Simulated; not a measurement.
# Yb2Al6Cu: from a guess to a relaxed structure, part 2 of 3

Aim: relax a trial structure of Yb2Al6Cu and see where it ends.

DFT PBE, scalar-relativistic, plane waves, PAW. The steps go on from the part before.

### Step 3. A loose first relaxation

The input, input.yaml:

```yaml
crystal:
  lattice:
    - [0.0, 4.28518072, 4.28518072]
    - [4.28518072, 0.0, 4.28518072]
    - [4.28518072, 4.28518072, 0.0]
  atoms:
    - { symbol: Yb, position: [0.25, 0.25, 0.25] }
    - { symbol: Yb, position: [0.75, 0.75, 0.75] }
    - { symbol: Al, position: [0.75822037, 0.24177963, 0.75822037] }
    - { symbol: Al, position: [0.75822037, 0.24177963, 0.24177963] }
    - { symbol: Al, position: [0.75822037, 0.75822037, 0.24177963] }
    - { symbol: Al, position: [0.24177963, 0.75822037, 0.24177963] }
    - { symbol: Al, position: [0.24177963, 0.24177963, 0.75822037] }
    - { symbol: Al, position: [0.24177963, 0.75822037, 0.75822037] }
    - { symbol: Cu, position: [0.5, 0.5, 0.5] }
basis:
  ecutwfc: 420
kpoints:
  mp_grid: { grid: [4, 4, 4] }
hamiltonian:
  xc: pbe
scf:
  occupations: { method: gaussian, width: 0.1 }
  lower_state_search: "off"
output:
  forces: true
  stress: true
  eigenvalues: true
relax:
  adjacent_minimum: "off"
  f_tol: 0.04
  max_steps: 70
  cell: { stress_tol: 0.4 }
```

The run is started by

```
dft run input.yaml --threads 1 --pin off --max-ram 2048MiB --backend cpu --events-out ev --progress --plain --runs-dir out
```

The program printed:

```text
Warning: RAYON_NUM_THREADS=1 ignored (pool sized by the plan → 1); use --threads N
Engine: dft, aarch64-unknown-linux-gnu
Pseudopotentials: kind: paw
Pseudopotential: Yb, paw, valence charge 24, recommended cutoff 420 eV (normal), Yb.paw
Pseudopotential: Al, paw, valence charge 3, recommended cutoff 420 eV (normal), Al.paw
Pseudopotential: Cu, paw, valence charge 19, recommended cutoff 420 eV (normal), Cu.paw
Functional definition: PBE
  parameter kappa = 0.804
  parameter beta = 0.06672455060314922
  exchange = pbe_x(kappa = kappa, mu = beta*pi^2/3)
  correlation = pbe_c(beta = beta)
Crystal: 9 atoms, lattice volume = 157.376 Å³
Basis set: ecut = 420 eV, 3119 PW (Γ), exchange–correlation on 90×90×90 points (8 copies of the dense FFT grid, shifted against one another)
Bands: 52, of which v1, the nominal top of the filled ones, is band 43 counted from 1 (42 counted from 0)
Symmetry: 48 space group operations
Space group: Fm-3m (ITA 225), of the structure as read, at distance tolerance 5.4e-5 Å
k-points: 8 of 64
Non-local potential: Yb, projectors of the file, l = 0: 3, l = 1: 2, l = 2: 2, l = 3: 3
Non-local potential: Al, projectors of the file, l = 0: 2, l = 1: 2, l = 2: 1
Non-local potential: Cu, projectors of the file, l = 0: 3, l = 1: 2, l = 2: 3, l = 3: 1
PAW form: soft (Blöchl's): semilocal exchange-correlation on the pseudo side does not see the compensation charge
PAW one-centre angular grid: Yb, 590 points (default); XC on 64 Gauss nodes
PAW one-centre angular grid: Al, 110 points (default); XC on 64 Gauss nodes
PAW one-centre angular grid: Cu, 590 points (default); XC on 64 Gauss nodes
Initial density: superposition of atomic densities (neutral atoms: chi_scale 0, normalization atom), corrected by the library's trained network
Initial wavefunctions: pseudopotential atomic-orbital guess
Functional: x = pbe(κ = 0.804, μ = 0.2195149727645171), c = pbe(β = 0.06672455060314922)
SCF iter   1: F=—  HF=-37441.672032 eV  |F-HF|=—  |Δ(HF+E_count)|=         —  Δρ=1.12e-2  dr2=2.20e-1  ethr=1.77e-3  ⟨swp⟩=7.4  Hψ=1860  notcnv=0
preconditioner: auto → Kerker (q_TF=auto, 2.462 Å⁻¹)  [metal: Δε(μ)=0.012 eV  Ē_g=8.501 eV  σ=0.100 eV  W_gap=0.07  n_scr=50 (ndim 8)  ℏωp=25.3 eV  f_vac=0.000  D(μ)=6.22/eV (n_scr^D=58)]
SCF iter   2: F=—  HF=-37441.656617 eV  |F-HF|=—  |Δ(HF+E_count)|=   1.54e-2  Δρ=3.78e-3  dr2=3.54e-2  ethr=2.59e-4  ⟨swp⟩=2.0  Hψ=589  notcnv=0  defer=1
SCF iter   3: F=—  HF=-37441.651808 eV  |F-HF|=—  |Δ(HF+E_count)|=   4.81e-3  Δρ=1.81e-3  dr2=9.64e-3  ethr=4.17e-5  ⟨swp⟩=2.1  Hψ=629  notcnv=0  defer=1
SCF iter   4: F=—  HF=-37441.650510 eV  |F-HF|=—  |Δ(HF+E_count)|=   1.30e-3  Δρ=3.79e-4  dr2=4.27e-4  ethr=1.13e-5  ⟨swp⟩=2.0  Hψ=517  notcnv=0  defer=1
SCF iter   5: F=—  HF=-37441.650539 eV  |F-HF|=—  |Δ(HF+E_count)|=   2.87e-5  Δρ=2.54e-4  dr2=6.62e-5  ethr=5.02e-7  ⟨swp⟩=2.0  Hψ=704  notcnv=0  defer=1
SCF iter   6: F=—  HF=-37441.650580 eV  |F-HF|=—  |Δ(HF+E_count)|=   4.07e-5  Δρ=2.29e-4  dr2=4.78e-5  ethr=7.79e-8  ⟨swp⟩=2.0  Hψ=731  notcnv=0  defer=1
SCF iter   7: F=—  HF=-37441.650568 eV  |F-HF|=—  |Δ(HF+E_count)|=   1.22e-5  Δρ=5.19e-5  dr2=4.68e-6  ethr=5.62e-8  ⟨swp⟩=2.0  Hψ=598  notcnv=0  defer=1
SCF iter   8: F=—  HF=-37441.650567 eV  |F-HF|=—  |Δ(HF+E_count)|=   1.09e-6  Δρ=2.93e-5  dr2=1.16e-6  ethr=5.50e-9  ⟨swp⟩=2.0  Hψ=731  notcnv=0  defer=1
SCF iter   9: F=—  HF=-37441.650567 eV  |F-HF|=—  |Δ(HF+E_count)|=   8.84e-8  Δρ=5.17e-6  dr2=3.45e-8  ethr=1.18e-10  ⟨swp⟩=11.8  Hψ=2237  notcnv=0
SCF iter  10: F=-37441.650567 eV  HF=-37441.650567 eV  |F-HF|=4.21e-9  |Δ(HF+E_count)|=   1.59e-8  Δρ=1.02e-6  dr2=1.58e-9  ethr=4.05e-11  ⟨swp⟩=4.8  Hψ=1487  notcnv=0
SCF 1 converged in 10 iterations: F = -37441.650567 eV  dr2 = 1.58e-9
relax step   1: F+E_penalty+E_count = -37441.65056652 eV  Δ(F+E_penalty+E_count) = +0.000e0 eV  max|allowed force component| = 2.343e0 eV/Å  Δτ_max = 0.0000 Å  P = +7.370 GPa  Ω = 157.376 Å³  (10 SCF iters, dr2 threshold 1.00e-7 eV, accepted)
Crystal: 9 atoms, lattice volume = 155.345 Å³
Basis set: ecut = 420 eV, 3071 PW (Γ), exchange–correlation on 90×90×90 points (8 copies of the dense FFT grid, shifted against one another)
Initial density: handed on by an earlier stage of this run
Initial wavefunctions: those handed on with the density
iter 1 solved again at ethr=1.25e-3 eV; its pass at ethr=3.10e-3 eV (dr2=1.06e0 eV) is discarded
SCF iter   1: F=—  HF=-37442.787014 eV  |F-HF|=—  |Δ(HF+E_count)|=         —  Δρ=1.94e-2  dr2=1.07e0  ethr=1.25e-3  ⟨swp⟩=1.0  Hψ=2451  notcnv=0
preconditioner: auto → Kerker (q_TF=auto, 2.467 Å⁻¹)  [metal: Δε(μ)=0.053 eV  Ē_g=8.323 eV  σ=0.100 eV  W_gap=0.29  n_scr=50 (ndim 8)  ℏωp=25.5 eV  f_vac=0.000  D(μ)=12.37/eV (n_scr^D=136)]
SCF iter   2: F=—  HF=-37442.687763 eV  |F-HF|=—  |Δ(HF+E_count)|=   9.93e-2  Δρ=9.63e-3  dr2=3.55e-1  ethr=1.25e-3  ⟨swp⟩=2.2  Hψ=467  notcnv=0
SCF iter   3: F=—  HF=-37442.631881 eV  |F-HF|=—  |Δ(HF+E_count)|=   5.59e-2  Δρ=6.15e-3  dr2=5.58e-2  ethr=4.18e-4  ⟨swp⟩=2.4  Hψ=737  notcnv=0  defer=16
SCF iter   4: F=—  HF=-37442.621857 eV  |F-HF|=—  |Δ(HF+E_count)|=   1.00e-2  Δρ=1.08e-3  dr2=1.97e-3  ethr=6.57e-5  ⟨swp⟩=2.0  Hψ=728  notcnv=0  defer=17
SCF iter   5: F=—  HF=-37442.621594 eV  |F-HF|=—  |Δ(HF+E_count)|=   2.63e-4  Δρ=4.86e-4  dr2=4.24e-4  ethr=2.32e-6  ⟨swp⟩=2.1  Hψ=723  notcnv=0  defer=19
SCF iter   6: F=—  HF=-37442.621567 eV  |F-HF|=—  |Δ(HF+E_count)|=   2.74e-5  Δρ=1.39e-4  dr2=4.07e-5  ethr=4.99e-7  ⟨swp⟩=2.0  Hψ=700  notcnv=0  defer=19
SCF iter   7: F=—  HF=-37442.621564 eV  |F-HF|=—  |Δ(HF+E_count)|=   2.45e-6  Δρ=6.51e-5  dr2=7.82e-6  ethr=4.79e-8  ⟨swp⟩=2.0  Hψ=697  notcnv=0  defer=19
SCF iter   8: F=-37442.621561 eV  HF=-37442.621562 eV  |F-HF|=8.87e-8  |Δ(HF+E_count)|=   2.60e-6  Δρ=1.28e-5  dr2=2.44e-7  ethr=1.06e-9  ⟨swp⟩=11.5  Hψ=2586  notcnv=0
SCF 2 converged in 8 iterations: F = -37442.621561 eV  dr2 = 2.44e-7
relax step   2: F+E_penalty+E_count = -37442.62156145 eV  Δ(F+E_penalty+E_count) = -9.710e-1 eV  max|allowed force component| = 5.366e-1 eV/Å  Δτ_max = 0.1223 Å  P = +6.393 GPa  Ω = 155.345 Å³  energy of the carried Pulay correction = +6.880e-4 eV  (8 SCF iters, dr2 threshold 9.00e-7 eV, accepted)
Crystal: 9 atoms, lattice volume = 168.495 Å³
Basis set: ecut = 420 eV, 3287 PW (Γ), exchange–correlation on 90×90×90 points (8 copies of the dense FFT grid, shifted against one another)
iter 1 solved again at ethr=1.14e-3 eV; its pass at ethr=3.10e-3 eV (dr2=9.71e-1 eV) is discarded
SCF iter   1: F=—  HF=-37443.039325 eV  |F-HF|=—  |Δ(HF+E_count)|=         —  Δρ=2.63e-2  dr2=9.80e-1  ethr=1.14e-3  ⟨swp⟩=2.0  Hψ=2693  notcnv=0
preconditioner: auto → Kerker (q_TF=auto, 2.434 Å⁻¹)  [metal: Δε(μ)=0.021 eV  Ē_g=8.376 eV  σ=0.100 eV  W_gap=0.12  n_scr=50 (ndim 8)  ℏωp=24.4 eV  f_vac=0.000  D(μ)=15.86/eV (n_scr^D=180)]
SCF iter   2: F=—  HF=-37442.915029 eV  |F-HF|=—  |Δ(HF+E_count)|=   1.24e-1  Δρ=6.49e-3  dr2=5.84e-2  ethr=1.14e-3  ⟨swp⟩=3.1  Hψ=757  notcnv=0
SCF iter   3: F=—  HF=-37442.900810 eV  |F-HF|=—  |Δ(HF+E_count)|=   1.42e-2  Δρ=2.73e-3  dr2=1.91e-2  ethr=6.87e-5  ⟨swp⟩=2.0  Hψ=795  notcnv=0  defer=1
SCF iter   4: F=—  HF=-37442.897454 eV  |F-HF|=—  |Δ(HF+E_count)|=   3.36e-3  Δρ=1.07e-3  dr2=2.12e-3  ethr=2.25e-5  ⟨swp⟩=2.6  Hψ=661  notcnv=0  defer=1
SCF iter   5: F=—  HF=-37442.897720 eV  |F-HF|=—  |Δ(HF+E_count)|=   2.66e-4  Δρ=4.14e-4  dr2=5.45e-4  ethr=2.49e-6  ⟨swp⟩=2.2  Hψ=729  notcnv=0  defer=1
SCF iter   6: F=—  HF=-37442.897686 eV  |F-HF|=—  |Δ(HF+E_count)|=   3.35e-5  Δρ=1.80e-4  dr2=6.75e-5  ethr=6.42e-7  ⟨swp⟩=2.1  Hψ=728  notcnv=0  defer=1
SCF iter   7: F=—  HF=-37442.897686 eV  |F-HF|=—  |Δ(HF+E_count)|=   6.60e-7  Δρ=1.49e-4  dr2=2.72e-5  ethr=7.94e-8  ⟨swp⟩=2.5  Hψ=752  notcnv=0  defer=1
SCF iter   8: F=-37442.897682 eV  HF=-37442.897683 eV  |F-HF|=4.48e-7  |Δ(HF+E_count)|=   2.89e-6  Δρ=1.15e-5  dr2=2.54e-7  ethr=1.06e-9  ⟨swp⟩=13.1  Hψ=2969  notcnv=0
SCF 3 converged in 8 iterations: F = -37442.897682 eV  dr2 = 2.54e-7
relax step   3: F+E_penalty+E_count = -37442.89768242 eV  Δ(F+E_penalty+E_count) = -2.761e-1 eV  max|allowed force component| = 2.764e-1 eV/Å  Δτ_max = 0.0210 Å  P = -0.268 GPa  Ω = 168.495 Å³  energy of the carried Pulay correction = -3.616e-3 eV  (8 SCF iters, dr2 threshold 9.00e-7 eV, accepted)
Crystal: 9 atoms, lattice volume = 167.989 Å³
iter 1 solved again at ethr=4.14e-5 eV; its pass at ethr=3.10e-3 eV (dr2=3.52e-2 eV) is discarded
SCF iter   1: F=—  HF=-37442.926123 eV  |F-HF|=—  |Δ(HF+E_count)|=         —  Δρ=2.97e-3  dr2=3.85e-2  ethr=4.14e-5  ⟨swp⟩=2.0  Hψ=1961  notcnv=0
preconditioner: auto → Kerker (q_TF=auto, 2.435 Å⁻¹)  [metal: Δε(μ)=0.027 eV  Ē_g=8.215 eV  σ=0.100 eV  W_gap=0.15  n_scr=50 (ndim 8)  ℏωp=24.5 eV  f_vac=0.000  D(μ)=15.75/eV (n_scr^D=180)]
SCF iter   2: F=—  HF=-37442.921833 eV  |F-HF|=—  |Δ(HF+E_count)|=   4.29e-3  Δρ=1.72e-3  dr2=1.59e-2  ethr=4.14e-5  ⟨swp⟩=1.4  Hψ=457  notcnv=0
SCF iter   3: F=—  HF=-37442.919003 eV  |F-HF|=—  |Δ(HF+E_count)|=   2.83e-3  Δρ=7.68e-4  dr2=7.21e-4  ethr=1.87e-5  ⟨swp⟩=2.1  Hψ=671  notcnv=0
SCF iter   4: F=—  HF=-37442.918919 eV  |F-HF|=—  |Δ(HF+E_count)|=   8.34e-5  Δρ=2.76e-4  dr2=7.37e-5  ethr=8.48e-7  ⟨swp⟩=2.2  Hψ=750  notcnv=0
SCF iter   5: F=—  HF=-37442.918903 eV  |F-HF|=—  |Δ(HF+E_count)|=   1.63e-5  Δρ=4.42e-5  dr2=8.66e-6  ethr=8.67e-8  ⟨swp⟩=2.6  Hψ=765  notcnv=0
SCF iter   6: F=—  HF=-37442.918901 eV  |F-HF|=—  |Δ(HF+E_count)|=   1.43e-6  Δρ=1.83e-5  dr2=1.07e-6  ethr=1.02e-8  ⟨swp⟩=2.2  Hψ=630  notcnv=0
SCF iter   7: F=-37442.918901 eV  HF=-37442.918901 eV  |F-HF|=8.36e-8  |Δ(HF+E_count)|=   1.93e-7  Δρ=6.11e-6  dr2=1.07e-7  ethr=1.06e-9  ⟨swp⟩=10.2  Hψ=2278  notcnv=0
SCF 4 converged in 7 iterations: F = -37442.918901 eV  dr2 = 1.07e-7
relax step   4: F+E_penalty+E_count = -37442.91890119 eV  Δ(F+E_penalty+E_count) = -2.122e-2 eV  max|allowed force component| = 3.000e-2 eV/Å  Δτ_max = 0.0219 Å  P = +0.088 GPa  Ω = 167.989 Å³  energy of the carried Pulay correction = -3.457e-3 eV  (7 SCF iters, dr2 threshold 9.00e-7 eV, accepted)
Initial wavefunctions: pseudopotential atomic-orbital guess (no wavefunctions were taken with the density)
iter 1 solved again at ethr=9.88e-8 eV; its pass at ethr=3.10e-3 eV (dr2=8.40e-5 eV) is discarded
SCF iter   1: F=—  HF=-37442.923029 eV  |F-HF|=—  |Δ(HF+E_count)|=         —  Δρ=3.70e-4  dr2=6.19e-6  ethr=9.88e-8  ⟨swp⟩=3.9  Hψ=3191  notcnv=0
preconditioner: auto → Kerker (q_TF=auto, 2.435 Å⁻¹)  [metal: Δε(μ)=0.023 eV  Ē_g=8.234 eV  σ=0.100 eV  W_gap=0.13  n_scr=50 (ndim 8)  ℏωp=24.5 eV  f_vac=0.000  D(μ)=15.79/eV (n_scr^D=180)]
SCF iter   2: F=—  HF=-37442.923637 eV  |F-HF|=—  |Δ(HF+E_count)|=   6.08e-4  Δρ=1.88e-4  dr2=1.89e-6  ethr=7.28e-9  ⟨swp⟩=1.8  Hψ=495  notcnv=0
SCF iter   3: F=—  HF=-37442.923828 eV  |F-HF|=—  |Δ(HF+E_count)|=   1.91e-4  Δρ=1.39e-5  dr2=2.92e-7  ethr=2.23e-9  ⟨swp⟩=2.1  Hψ=715  notcnv=0
SCF iter   4: F=—  HF=-37442.923828 eV  |F-HF|=—  |Δ(HF+E_count)|=   1.08e-7  Δρ=9.29e-6  dr2=6.07e-8  ethr=3.43e-10  ⟨swp⟩=2.0  Hψ=607  notcnv=0
SCF iter   5: F=—  HF=-37442.923828 eV  |F-HF|=—  |Δ(HF+E_count)|=   4.06e-8  Δρ=5.34e-6  dr2=1.30e-8  ethr=7.14e-11  ⟨swp⟩=2.0  Hψ=634  notcnv=0
SCF iter   6: F=-37442.923828 eV  HF=-37442.923828 eV  |F-HF|=2.50e-9  |Δ(HF+E_count)|=   9.69e-8  Δρ=8.91e-7  dr2=4.33e-10  ethr=6.78e-12  ⟨swp⟩=8.2  Hψ=2045  notcnv=0
SCF 5 converged in 6 iterations: F = -37442.923828 eV  dr2 = 4.33e-10
relax step   5: F+E_penalty+E_count = -37442.92382782 eV  Δ(F+E_penalty+E_count) = -4.927e-3 eV  max|allowed force component| = 2.949e-2 eV/Å  Δτ_max = 0.0000 Å  P = +0.131 GPa  Ω = 167.989 Å³  stress off target by 1.31e-1 GPa  SCF on the basis re-selected at this cell (its energy is not comparable with the rows above)  (6 SCF iters)
basis re-selected at this cell: Δ(F+E_penalty+E_count) = -4.927e-3 eV, ΔP = +0.043 GPa vs the last step (what re-selecting the basis moved, of the pressure what is left beyond the Pulay correction that the steps carried, after the strain that the cell walked since its last selection, with what the two solves' SCF thresholds leave and, on support functions, any second-order correction that the steps lacked; it is no measure of the basis error at this ecutwfc). This SCF's stress stands 1.31e-1 GPa from its target on what of the cell is left free (relax.cell.stress_tol is 4.00e-1 GPa) and its largest allowed force component is 2.95e-2 eV/Å (relax.f_tol is 4.00e-2 eV/Å): within both
SCF converged after 6 iterations
Free energy (F): -37442.923828 eV
Harris-Foulkes:  -37442.923828 eV  (|F-HF|=2.50e-9)
Internal energy: -37442.844864 eV  (E = F + TS)
E sigma→0 (E₀):  -37442.884346 eV
Entropy (-TS):   -0.078964 eV (-8.774 meV/atom)
Fermi energy:    10.183299 eV
--- Per-component energies (eV) ---
  E_band       = -418.043225
  E_kinetic    = 1159.075680
  E_local      = -19756.504110  (includes V_loc(G=0)·N_el)
  E_nonlocal   = 1519.470759
  E_hartree    = 8786.609442
  E_xc         = -661.475614
  E_vxc        = -705.161898  (∫ρ·V_xc dr)
  E_paw        = -19155.636144  (= ΣΔE_a)
  E_vpaw       = -208.140787  (= ΣTr[D̂ρ^β])
  E_aug_tail   = 0.000266  (compensation charges beyond the density's cutoff)
  E_ewald      = -9334.385142
  E_smearing   = -0.078964  (= −TS)
  E_closure    = 0.000000  (closes the sum)
  Σ components = -37442.923828   (vs F -37442.923828, Δ=0.00e0)
--- Forces (eV/Å), atoms counted from 1 ---
  atom   1  Yb     0.00000000     0.00000000     0.00000000
  atom   2  Yb    -0.00000000    -0.00000000    -0.00000000
  atom   3  Al     0.00000000     0.02948978    -0.00000000
  atom   4  Al    -0.02948978     0.00000000    -0.00000000
  atom   5  Al    -0.00000000     0.00000000     0.02948978
  atom   6  Al    -0.00000000    -0.02948978    -0.00000000
  atom   7  Al     0.00000000    -0.00000000    -0.02948978
  atom   8  Al     0.02948978    -0.00000000     0.00000000
  atom   9  Cu     0.00000000    -0.00000000    -0.00000000
  max |Σ_I F_I| component: 2.89e-17 eV/Å
--- Stress (GPa, compression-positive) ---
        0.130853      -0.000000       0.000000
        0.000000       0.130853      -0.000000
        0.000000      -0.000000       0.130853
  P = ⅓ Tr σ = 0.1309 GPa (1.309 kbar)
--- Band table (eV; the first three rows and the last of 8) ---
  k-point 0: bands = ["-103.6416", "-60.9952", "-60.9952", "-60.9952", "-41.0950", "-41.0936", "-13.4353", "-13.4353", "-13.4353", "-13.4031", "-13.4031", "-13.4031", "0.6900", "5.0759", "5.2634", "5.2634", "5.2634", "5.5726", "5.5726", "6.0167", "6.0167", "6.0167", "8.3183", "8.3183", "8.3183", "8.3684", "8.3684", "8.3684", "8.3701", "8.3701", "9.6581", "9.6581", "9.6581", "9.7112", "9.7126", "9.7126", "9.7126", "9.7358", "9.7358", "9.7358", "9.7383", "9.8315", "9.8315", "9.8315", "10.6375", "11.0793", "13.0104", "13.0104", "13.0104", "14.6840", "14.6840", "14.6840"]
  k-point 1: bands = ["-103.6416", "-60.9952", "-60.9952", "-60.9952", "-41.0948", "-41.0938", "-13.4319", "-13.4309", "-13.4309", "-13.4093", "-13.4081", "-13.4081", "1.0606", "3.6315", "5.1568", "5.1568", "5.8195", "5.8195", "5.8678", "6.0797", "6.0797", "6.5308", "7.1511", "7.1511", "7.2850", "8.4925", "8.5853", "8.5853", "9.5660", "9.5660", "9.6545", "9.6545", "9.6672", "9.7059", "9.7097", "9.7129", "9.7129", "9.7373", "9.7373", "9.7407", "9.7554", "9.7821", "10.1675", "10.1675", "11.8867", "11.9174", "11.9174", "12.2952", "13.7251", "14.5857", "14.5857", "14.6635"]
  k-point 2: bands = ["-103.6416", "-60.9952", "-60.9952", "-60.9952", "-41.0943", "-41.0943", "-13.4223", "-13.4215", "-13.4200", "-13.4200", "-13.4196", "-13.4196", "1.8228", "2.4935", "5.0987", "5.0987", "5.8630", "6.0816", "6.0816", "6.2712", "6.2712", "6.3753", "6.4809", "6.4809", "6.8474", "9.0147", "9.0147", "9.5625", "9.6200", "9.6200", "9.6843", "9.6910", "9.6912", "9.6938", "9.6938", "9.6957", "9.6957", "9.7430", "9.7487", "9.7795", "9.7795", "10.1685", "10.1685", "10.3190", "11.7042", "12.7401", "12.7401", "12.9680", "12.9919", "13.0099", "13.0099", "15.0627"]
  k-point 7: bands = ["-103.6416", "-60.9952", "-60.9952", "-60.9952", "-41.0943", "-41.0943", "-13.4450", "-13.4444", "-13.4204", "-13.4204", "-13.3975", "-13.3973", "2.1743", "3.1407", "3.9113", "3.9113", "5.4004", "5.7990", "6.0900", "6.0900", "6.1361", "6.5648", "6.7300", "8.1388", "8.1388", "9.0516", "9.0516", "9.5393", "9.6268", "9.6286", "9.6554", "9.6554", "9.6999", "9.7010", "9.7069", "9.7187", "9.7187", "9.7303", "9.7383", "9.7545", "9.7545", "10.1349", "10.9323", "11.3922", "11.3922", "11.5216", "11.7469", "12.7979", "12.8117", "12.8117", "13.5194", "14.1225"]
--- Relaxed structure (4 steps of the walk, 4 accepted, 1 SCFs on fresh bases) ---
  F+E_penalty+E_count = -37442.92382782 eV   max|allowed force component| = 2.949e-2 eV/Å   (the final SCF, on the basis selected at the relaxed cell)
  cell:  # Å, volume = 167.9892 Å³
    - [-1.1974124277304636e-33, 4.379425156945088, 4.379425156945088]
    - [4.379425156945088, -1.643257480608828e-33, 4.379425156945088]
    - [4.379425156945088, 4.379425156945088, -3.3119918213821335e-34]
  atoms:
    - { symbol: Yb, position: [0.25, 0.25, 0.25] }
    - { symbol: Yb, position: [0.75, 0.75, 0.75] }
    - { symbol: Al, position: [0.7774996060266176, 0.2225003939733824, 0.7774996060266175] }
    - { symbol: Al, position: [0.7774996060266175, 0.22250039397338245, 0.2225003939733825] }
    - { symbol: Al, position: [0.7774996060266176, 0.7774996060266176, 0.2225003939733824] }
    - { symbol: Al, position: [0.22250039397338245, 0.7774996060266175, 0.2225003939733825] }
    - { symbol: Al, position: [0.22250039397338248, 0.22250039397338248, 0.7774996060266175] }
    - { symbol: Al, position: [0.2225003939733824, 0.7774996060266176, 0.7774996060266175] }
    - { symbol: Cu, position: [0.5, 0.5, 0.5] }
```

It took 31 s on 1 thread of Arm Neoverse V1, shared host; peak memory 0.47 GiB.

Step by step:

| step | E - E(step 1) (eV/cell) | largest force component (eV/Å) | pressure (GPa) | volume (Å³) |
| --- | --- | --- | --- | --- |
| 1 | 0.0000 | 2.3427 | 7.37 | 157.38 |
| 2 | -0.9710 | 0.5366 | 6.39 | 155.35 |
| 3 | -1.2471 | 0.2764 | -0.27 | 168.49 |
| 4 | -1.2683 | 0.0300 | 0.09 | 167.99 |
| 5 | -1.2733 | 0.0295 | 0.13 | 167.99 |

Step 1 is the start. Step 5 repeats the geometry before it on a plane-wave basis chosen anew for that cell, so its energy need not be comparable with the rows above.

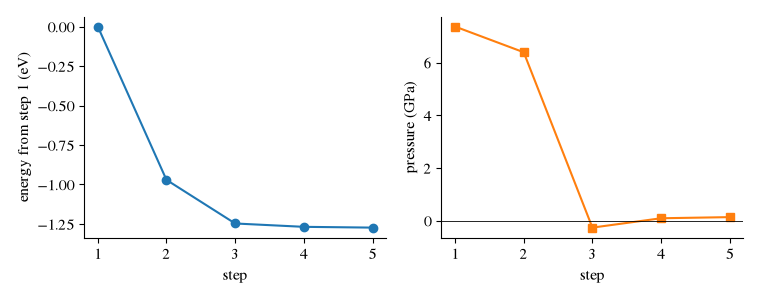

Energy and pressure along the relaxation.

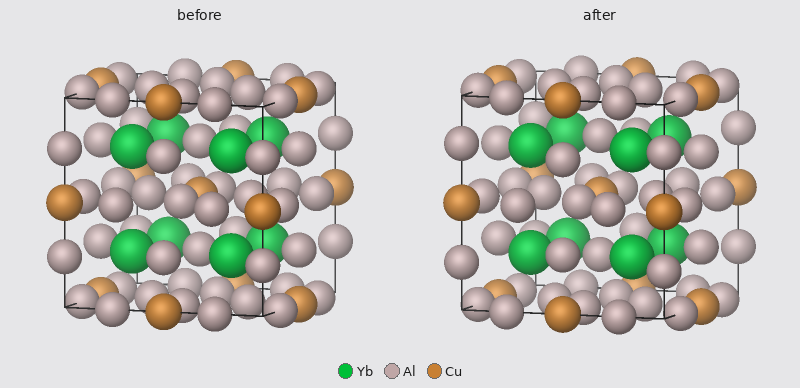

Before and after, at one scale.

Lengths and angles in the start's conventional setting:

|  | before | after | change |
| --- | --- | --- | --- |
| a (Å) | 8.570 | 8.759 | +2.2 % |
| b (Å) | 8.570 | 8.759 | +2.2 % |
| c (Å) | 8.570 | 8.759 | +2.2 % |
| volume (Å³/atom) | 17.49 | 18.67 | +6.7 % |
| shortest distance (Å) | 2.213 | 2.431 | +9.8 % |
| space group (0.01 Å) | Fm-3m | Fm-3m | same |

Forces and stress were held to the start's 48 operations: a distortion of lower symmetry was not tested.

(Continued in part 3 of 3.)
